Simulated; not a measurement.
Run report: Mn₃Al, single-point calculation (part 1 of 3)

The run: single-point calculation of Mn₃Al (Fm-3m, 4 atoms in the cell). Method and program: DFT r2SCAN, scalar-relativistic, plane waves, PAW, spin-polarised.

The structure derives from a Materials Project entry. It belongs to a series of runs on one base structure; here: scf algorithm: davidson. Figures and captions count atoms from 1; the log counts them from 0 in places.

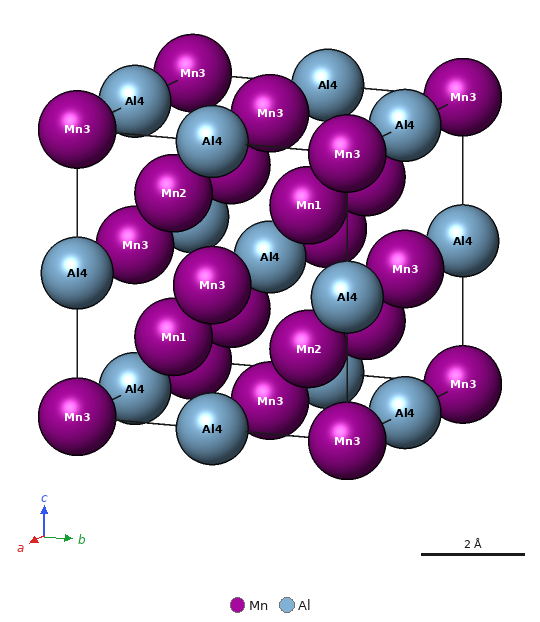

Figure 1. The input geometry (spheres-only view of the cell 4 times as large as that of the calculation, set on its symmetry axes, seen slightly off an axis; atoms are numbered from 1 in the order of the input). An atom can appear more than once, as a periodic image.

### The input
```yaml
crystal:
  lattice:
    - [0.0, 2.858028, 2.858028]
    - [2.858028, 0.0, 2.858028]
    - [2.858028, 2.858028, 0.0]
  atoms:
    - { symbol: Mn, position: [0.75, 0.75, 0.75], spin: 3.23 }
    - { symbol: Mn, position: [0.25, 0.25, 0.25], spin: 3.23 }
    - { symbol: Mn, position: [0.0, 0.0, 0.0], spin: 0.24 }
    - { symbol: Al, position: [0.5, 0.5, 0.5] }
basis:
  ecutwfc: 500
kpoints:
  mp_grid: { grid: [12, 12, 12] }
hamiltonian:
  xc: r2scan
scf:
  occupations: { method: gaussian, width: 0.1 }
  eigensolver: { kind: davidson }
output:
  forces: true
  stress: true
  eigenvalues: true
  populations: true
magnetization:
  spin_polarized: true
```

Launched with:
```bash
dft run input.yaml --threads 1 --pin off --max-ram 2560MiB --backend cpu --events-out ev --progress --plain --runs-dir out
```

### What the program printed
```
Engine: dft, x86_64-unknown-linux-gnu
Pseudopotentials: kind: paw
Pseudopotential: Mn, paw, valence charge 15, recommended cutoff 500 eV (meta_gga), Mn.paw
Pseudopotential: Al, paw, valence charge 3, recommended cutoff 500 eV (meta_gga), Al.paw
Functional definition: r2SCAN
  parameter k0 = 0.174
  parameter k1 = 0.065
  parameter a1 = 4.9479
  exchange = r2scan_x(k0 = k0, k1 = k1, a1 = a1)
  correlation = r2scan_c
Crystal: 4 atoms, lattice volume = 46.691 Å³
Basis set: ecut = 500 eV, 1243 PW (Γ), exchange–correlation on 120×120×120 points (64 copies of the dense FFT grid, shifted against one another)
Bands: 33, of which v1, the nominal top of the filled ones, is band 24 counted from 1 (23 counted from 0)
Symmetry: 48 space group operations
Space group: Fm-3m (ITA 225), of the structure as read, at distance tolerance 3.6e-5 Å
Magnetic group: BNS 225.116 (UNI 1618), of the structure as read, at distance tolerance 3.6e-5 Å
k-points: 72 of 1728
Non-local potential: Mn, projectors of the file, l = 0: 3, l = 1: 2, l = 2: 3, l = 3: 1
Non-local potential: Al, projectors of the file, l = 0: 2, l = 1: 2, l = 2: 1
PAW form: soft (Blöchl's): semilocal exchange-correlation on the pseudo side does not see the compensation charge
PAW frozen core: Mn, regenerated for the run's functional (the file was generated under x = pbe(κ = 0.804, μ = 0.2195149727645171), c = pbe(β = 0.06672455060314922))
PAW frozen core: Al, regenerated for the run's functional (the file was generated under x = pbe(κ = 0.804, μ = 0.2195149727645171), c = pbe(β = 0.06672455060314922))
PAW one-centre angular grid: Mn, 590 points (default); XC on 160 Gauss nodes
PAW one-centre angular grid: Al, 302 points (default); XC on 160 Gauss nodes
Initial density: superposition of atomic densities (chi_scale 0.1, normalization cell)
Starting moments: Σ|m| = 6.7 μB on 3 of 4 sites
Initial wavefunctions: pseudopotential atomic-orbital guess
Functional: x = r2scan, c = r2scan; τ floored in thin density (d = 2e-4 eV/Å³)
iter 1 solved again at ethr=7.89e-3 eV; its pass at ethr=1.00e-1 eV (dr2=3.79e0 eV) is discarded
```

The r2SCAN single point behind this (4 atoms in its input) took 1.8 min of wall time on one thread of Intel Xeon 6975P-C (Granite Rapids), with a peak memory of 1.1 GiB. The host was shared, and the program was a development build.
